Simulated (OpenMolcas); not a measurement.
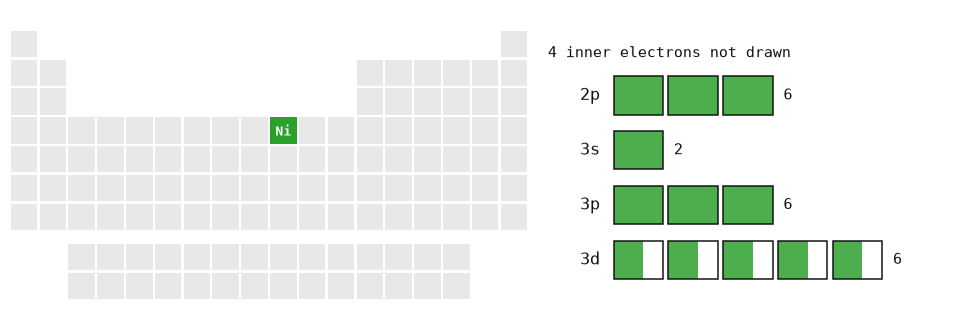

**Figure 1.** Left, the place of nickel in the periodic table; right, the outer shells of the leading configuration of the lowest level: a box for each of the 2l + 1 orbitals, shaded by the share of the shell that is filled, with the electron count at the right.

**Multiconfigurational calculation: Ni⁴⁺ (part 1 of 2)**

Ni⁴⁺, among 6 point charges of −2.2 e at 2.14 Å, trigonal antiprism (D3d), axial distortion 0.93, whose field is part of the energies. Computed at this level: state-averaged CASSCF, active space 6 electrons in the shell 3d, basis ANO-RCC-VDZP, DKH2 scalar Hamiltonian, spin-orbit coupling by RASSI with atomic mean-field integrals (OpenMolcas).

### The input
```
&GATEWAY
Coord
1

Ni 0.0 0.0 0.0
Basis=ANO-RCC-VDZP
Group=XYZ
NoMove
AngMom=0.0 0.0 0.0
AMFI
XField
3 Angstrom 0
0.000000 1.660836 1.349527 -2.200000
1.438326 -0.830418 1.349527 -2.200000
1.438326 0.830418 -1.349527 -2.200000
&SEWARD
&RASSCF
FileOrb=start.orb
Symmetry=1
Spin=5
nActEl=6 0 0
Inactive=3 6
Ras2=5 0
CIRoot=5 5 1
SDav=5
CIMx=300
Iter=120 100
PrWF=0.3
OrbListing=Nothing
MaxOrb=0
>>> COPY $Project.JobIph JOB001
&RASSCF
FileOrb=start.orb
Symmetry=1
Spin=3
nActEl=6 0 0
Inactive=3 6
Ras2=5 0
CIRoot=45 45 1
SDav=45
CIMx=300
Iter=120 100
PrWF=0.3
OrbListing=Nothing
MaxOrb=0
>>> COPY $Project.JobIph JOB002
&RASSCF
FileOrb=start.orb
Symmetry=1
Spin=1
nActEl=6 0 0
Inactive=3 6
Ras2=5 0
CIRoot=50 50 1
SDav=50
CIMx=300
Iter=120 100
PrWF=0.3
OrbListing=Nothing
MaxOrb=0
>>> COPY $Project.JobIph JOB003
&RASSI
NrOfJobIphs=3 5 45 50
1 2 3 4 5
1 2 3 4 5 6 7 8 9 10 11 12 13 14 15 16 17 18 19 20 21 22 23 24 25 26 27
28 29 30 31 32 33 34 35 36 37 38 39 40 41 42 43 44 45
1 2 3 4 5 6 7 8 9 10 11 12 13 14 15 16 17 18 19 20 21 22 23 24 25 26 27
28 29 30 31 32 33 34 35 36 37 38 39 40 41 42 43 44 45 46 47 48 49 50
IphNames
JOB001
JOB002
JOB003
EJob
SpinOrbit
DIPRint=1.0
SOCoupling=1000.0
Subsets=2
Property=9
'ANGMOM' 1 'ANGMOM' 2 'ANGMOM' 3 'MLTPL  1' 1 'MLTPL  1' 2 'MLTPL  1' 3
'AMFI' 1 'AMFI' 2 'AMFI' 3
SOProperty=3
'ANGMOM' 1 'ANGMOM' 2 'ANGMOM' 3
```

The file start.orb holds starting orbitals from an earlier step. A driver script formed the levels outside the program, from RASSI's spin-orbit matrix and the active-space energies, averaged over the components of each term or state.

Hardware: 1 thread of Arm Neoverse V2, 112 GiB of memory available, shared host.

Command:
```bash
OMP_NUM_THREADS=1 MOLCAS_MEM=1689 MOLCAS_PROJECT=a pymolcas a.inp > a.log  # once for each step of the input, in one work folder
```

### The program's output (extracts)
```
--- SEWARD ---
Basis set label: NI.ANO-RCC...5S4P2D1F.

      Electronic valence basis set:
      ------------------
      Associated Effective Charge  28.000000 au
      Associated Actual Charge     28.000000 au
      Nuclear Model: Point charge

      Shell  nPrim  nBasis  Cartesian Spherical Contaminant
         s      21       5        X
         p      15       4        X
         d      10       2                 X
         f       6       1                 X
                  Relativistic Douglas-Kroll-Hess integrals:
                    - DKH order of Hamiltonian: 2
                    - DKH order of Properties : 0
                  Atomic mean-field integrals
--- RASSCF ---
Wave function specifications:
      -----------------------------

      Number of closed shell electrons          18
      Number of electrons in active shells       6
      Max number of holes in RAS1 space          0
      Max nr of electrons in RAS3 space          0
      Number of inactive orbitals                9
      Number of active orbitals                  5
      Number of secondary orbitals              20
      Spin quantum number                      2.0
      State symmetry                             1
Orbital specifications:
      -----------------------

      Symmetry species                           1   2
                                                ag  au
      Frozen orbitals                            0   0
      Inactive orbitals                          3   6
      Active orbitals                            5   0
      RAS1 orbitals                              0   0
      RAS2 orbitals                              5   0
      RAS3 orbitals                              0   0
      Secondary orbitals                         7  13
      Deleted orbitals                           0   0
      Number of basis functions                 15  19
      Number of CSFs                             5
      Number of root(s) required                 5
      Iter CI   SX   CI       RASSCF       Energy    max ROT     max BLB   max BLB  Level Ln srch  Step   QN
          iter iter root      energy       change     param      element    value   shift minimum  type update
 Nr of preliminary CI iterations:   1
      Total energies have been shifted. Add                -1000.00 au
        1   1    6    0  -527.16447247    0.00E+00  -2.08E-01*   5  12 1  8.66E-01*  0.00   0.00    SX    NO
        2   1    6    0  -528.01163745   -8.47E-01*  3.75E-02    4  10 2  4.09E-01*  0.00   0.00    SX    NO
        3   1    5    0  -528.04782941   -3.62E-02*  3.24E-02    6  12 2 -9.87E-02*  0.00   0.00    SX    NO
        4   1    5    0  -528.05517918   -7.35E-03* -1.74E-02    4  10 2  7.42E-02*  0.00   0.00    SX    NO
        5   1    5    0  -528.05742523   -2.25E-03* -6.43E-03    6  12 2 -4.12E-02*  0.00   0.63    QN   YES
        6   1    4    0  -528.05866917   -1.24E-03* -2.90E-04    6  12 2 -1.15E-03*  0.00   1.04    QN   YES
        7   1    3    0  -528.05867097   -1.80E-06* -4.03E-06    4  10 2  5.57E-05   0.00   1.00    QN   YES
        8   1    3    0  -528.05867097   -1.24E-09  -8.81E-07    4  10 2  6.83E-06   0.00   1.14    QN   YES
      Convergence after  8 iterations
        9   1    3    0  -528.05867097   -1.91E-11  -8.81E-07    6  10 1 -4.05E-07   0.00   1.14    QN   YES
      Natural orbitals and occupation numbers for root  1
      sym 1:   1.000000   1.000000   1.000000   2.000000   1.000000
      Natural orbitals and occupation numbers for root  2
      sym 1:   1.000000   1.000000   1.000000   1.000000   2.000000
      Natural orbitals and occupation numbers for root  3
      sym 1:   1.000000   1.000000   2.000000   1.000000   1.000000
::    RASSCF root number  1 Total energy:  -1528.06581279
::    RASSCF root number  2 Total energy:  -1528.06581279
::    RASSCF root number  3 Total energy:  -1528.05708087
::    RASSCF root number  4 Total energy:  -1528.05232420
::    RASSCF root number  5 Total energy:  -1528.05232420
--- RASSCF ---
Wave function specifications:
      -----------------------------

      Number of closed shell electrons          18
      Number of electrons in active shells       6
      Max number of holes in RAS1 space          0
      Max nr of electrons in RAS3 space          0
      Number of inactive orbitals                9
      Number of active orbitals                  5
      Number of secondary orbitals              20
      Spin quantum number                      1.0
      State symmetry                             1
Orbital specifications:
      -----------------------

      Symmetry species                           1   2
                                                ag  au
      Frozen orbitals                            0   0
      Inactive orbitals                          3   6
      Active orbitals                            5   0
      RAS1 orbitals                              0   0
      RAS2 orbitals                              5   0
      RAS3 orbitals                              0   0
      Secondary orbitals                         7  13
      Deleted orbitals                           0   0
      Number of basis functions                 15  19
      Number of CSFs                            45
      Number of root(s) required                45
      Iter CI   SX   CI       RASSCF       Energy    max ROT     max BLB   max BLB  Level Ln srch  Step   QN
          iter iter root      energy       change     param      element    value   shift minimum  type update
 Nr of preliminary CI iterations:   1
      Total energies have been shifted. Add                -1000.00 au
        1   1    5    0  -527.85513752    0.00E+00   9.07E-03    6  13 1 -2.38E-02*  0.00   0.00    SX    NO
        2   1    5    0  -527.85577195   -6.34E-04* -3.63E-03    6  12 2 -1.89E-02*  0.00   0.00    SX    NO
        3   1    4    0  -527.85588960   -1.18E-04* -2.39E-03    6  12 2  8.94E-03*  0.00   0.00    SX    NO
        4   1    4    0  -527.85592928   -3.97E-05* -1.40E-03    6  12 2 -5.62E-03*  0.00   0.00    SX    NO
        5   1    4    0  -527.85594341   -1.41E-05* -5.22E-04    6  12 2  3.31E-03*  0.00   0.63    QN   YES
        6   1    3    0  -527.85595118   -7.77E-06*  1.11E-06    6  13 1 -4.35E-06   0.00   1.00    QN   YES
        7   1    2    0  -527.85595118   -2.52E-11  -2.91E-08    4  10 2 -2.35E-07   0.00   1.01    QN   YES
      Convergence after  7 iterations
        8   1    2    0  -527.85595118    0.00E+00  -2.91E-08    4  10 2 -3.27E-08   0.00   1.01    QN   YES
      Natural orbitals and occupation numbers for root  1
      sym 1:   1.464464   1.464465   1.420388   0.825341   0.825342
      Natural orbitals and occupation numbers for root  2
      sym 1:   1.542273   1.605294   1.283918   0.655440   0.913074
      Natural orbitals and occupation numbers for root  3
      sym 1:   1.579985   1.569498   1.282264   0.914017   0.654237
::    RASSCF root number  1 Total energy:  -1527.93222939
::    RASSCF root number  2 Total energy:  -1527.93201712
::    RASSCF root number  3 Total energy:  -1527.93201712
::    RASSCF root number  4 Total energy:  -1527.93005884
::    RASSCF root number  5 Total energy:  -1527.92970982
::    RASSCF root number  6 Total energy:  -1527.92970982
::    RASSCF root number  7 Total energy:  -1527.92619611
::    RASSCF root number  8 Total energy:  -1527.92506028
::    RASSCF root number  9 Total energy:  -1527.92506027
::    RASSCF root number 10 Total energy:  -1527.92246097
::    RASSCF root number 11 Total energy:  -1527.92246097
::    RASSCF root number 12 Total energy:  -1527.91334814
::    RASSCF root number 13 Total energy:  -1527.91334814
::    RASSCF root number 14 Total energy:  -1527.91307214
::    RASSCF root number 15 Total energy:  -1527.90709083
::    RASSCF root number 16 Total energy:  -1527.90664628
::    RASSCF root number 17 Total energy:  -1527.90664628
::    RASSCF root number 18 Total energy:  -1527.90507407
::    RASSCF root number 19 Total energy:  -1527.90391318
::    RASSCF root number 20 Total energy:  -1527.90391318
::    RASSCF root number 21 Total energy:  -1527.90352797
::    RASSCF root number 22 Total energy:  -1527.89551731
::    RASSCF root number 23 Total energy:  -1527.89551731
::    RASSCF root number 24 Total energy:  -1527.89497521
::    RASSCF root number 25 Total energy:  -1527.89101003
::    RASSCF root number 26 Total energy:  -1527.89101003
::    RASSCF root number 27 Total energy:  -1527.88828648
::    RASSCF root number 28 Total energy:  -1527.88828648
::    RASSCF root number 29 Total energy:  -1527.88798998
::    RASSCF root number 30 Total energy:  -1527.88715638
--- RASSCF ---
Wave function specifications:
      -----------------------------

      Number of closed shell electrons          18
      Number of electrons in active shells       6
      Max number of holes in RAS1 space          0
      Max nr of electrons in RAS3 space          0
      Number of inactive orbitals                9
      Number of active orbitals                  5
      Number of secondary orbitals              20
      Spin quantum number                      0.0
      State symmetry                             1
Orbital specifications:
      -----------------------

      Symmetry species                           1   2
                                                ag  au
      Frozen orbitals                            0   0
      Inactive orbitals                          3   6
      Active orbitals                            5   0
      RAS1 orbitals                              0   0
      RAS2 orbitals                              5   0
      RAS3 orbitals                              0   0
      Secondary orbitals                         7  13
      Deleted orbitals                           0   0
      Number of basis functions                 15  19
      Number of CSFs                            50
      Number of root(s) required                50
      Iter CI   SX   CI       RASSCF       Energy    max ROT     max BLB   max BLB  Level Ln srch  Step   QN
          iter iter root      energy       change     param      element    value   shift minimum  type update
 Nr of preliminary CI iterations:   1
      Total energies have been shifted. Add                -1000.00 au
        1   1    5    0  -527.75499832    0.00E+00   4.36E-03    4  11 1 -1.15E-02*  0.00   0.00    SX    NO
        2   1    4    0  -527.75515695   -1.59E-04*  1.78E-03    6  12 2 -9.47E-03*  0.00   0.00    SX    NO
        3   1    4    0  -527.75518638   -2.94E-05*  1.17E-03    6  12 2  4.49E-03*  0.00   0.00    SX    NO
        4   1    4    0  -527.75519639   -1.00E-05*  6.85E-04    6  12 2 -2.83E-03*  0.00   0.00    SX    NO
        5   1    4    0  -527.75519996   -3.57E-06*  2.57E-04    6  12 2  1.67E-03*  0.00   0.63    QN   YES
        6   1    2    0  -527.75520194   -1.98E-06* -3.55E-07    4  11 1 -1.30E-06   0.00   1.00    QN   YES
        7   1    2    0  -527.75520194   -1.59E-12   2.05E-08    6  12 2 -1.62E-07   0.00   2.50    QN   YES
      Convergence after  7 iterations
        8   1    2    0  -527.75520194    9.09E-13   2.05E-08    6  12 2 -1.42E-08   0.00   2.50    QN   YES
      Natural orbitals and occupation numbers for root  1
      sym 1:   1.758003   1.758003   0.401271   1.681453   0.401271
      Natural orbitals and occupation numbers for root  2
      sym 1:   1.621326   1.833030   0.536304   1.155843   0.853496
      Natural orbitals and occupation numbers for root  3
      sym 1:   1.601476   0.533278   1.845165   1.162753   0.857328
::    RASSCF root number  1 Total energy:  -1527.87152297
::    RASSCF root number  2 Total energy:  -1527.86900865
::    RASSCF root number  3 Total energy:  -1527.86900865
::    RASSCF root number  4 Total energy:  -1527.86520825
::    RASSCF root number  5 Total energy:  -1527.86520825
::    RASSCF root number  6 Total energy:  -1527.86515840
::    RASSCF root number  7 Total energy:  -1527.86280267
::    RASSCF root number  8 Total energy:  -1527.85837083
::    RASSCF root number  9 Total energy:  -1527.85837083
::    RASSCF root number 10 Total energy:  -1527.85677523
::    RASSCF root number 11 Total energy:  -1527.85666962
::    RASSCF root number 12 Total energy:  -1527.85503591
::    RASSCF root number 13 Total energy:  -1527.85503591
::    RASSCF root number 14 Total energy:  -1527.85256179
::    RASSCF root number 15 Total energy:  -1527.85074932
::    RASSCF root number 16 Total energy:  -1527.85044694
::    RASSCF root number 17 Total energy:  -1527.85044694
::    RASSCF root number 18 Total energy:  -1527.84884108
::    RASSCF root number 19 Total energy:  -1527.84884108
::    RASSCF root number 20 Total energy:  -1527.84365660
::    RASSCF root number 21 Total energy:  -1527.84365660
::    RASSCF root number 22 Total energy:  -1527.84290504
::    RASSCF root number 23 Total energy:  -1527.81587348
::    RASSCF root number 24 Total energy:  -1527.80271824
::    RASSCF root number 25 Total energy:  -1527.80001803
::    RASSCF root number 26 Total energy:  -1527.80001802
::    RASSCF root number 27 Total energy:  -1527.79328406
::    RASSCF root number 28 Total energy:  -1527.79328406
::    RASSCF root number 29 Total energy:  -1527.76287373
::    RASSCF root number 30 Total energy:  -1527.76108137
```

(Continued in part 2.) Outcome of the run: converged.

Time and hardware: the OpenMolcas run behind this needed 20 s (wall time) on one thread of Arm Neoverse V2. The machine was shared with other jobs, which can slow a run.
